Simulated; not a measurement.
# BaZn₅ seen along its three axes

BaZn₅, orthorhombic, space group Cmcm (No. 63), a = 10.825 Å, b = 8.432 Å and c = 5.372 Å. Cell and atoms were relaxed with PBE.

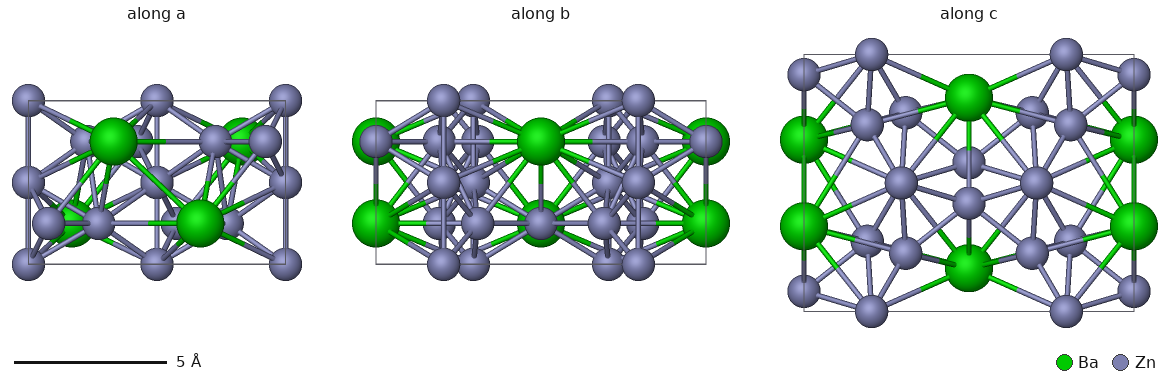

All three outlines are rectangles: b and c (8.43 by 5.37 Å) down a, a and c (10.83 by 5.37 Å) down b and a and b (10.83 by 8.43 Å) down c.

Atoms that lie behind one another merge in such a view: the 38 balls drawn show at 21 places down a, 26 places down b and 26 places down c.

The run says nothing on whether this crystal structure is the stable one.

Measured cost: 5.7 min on 1 thread of Intel Xeon Platinum 8259CL at 2.50GHz (Skylake/Cascade Lake), shared host (cell relaxation, PBE, BaZn5, 12 atoms, k-mesh 6×6×7, cutoff 420 eV).
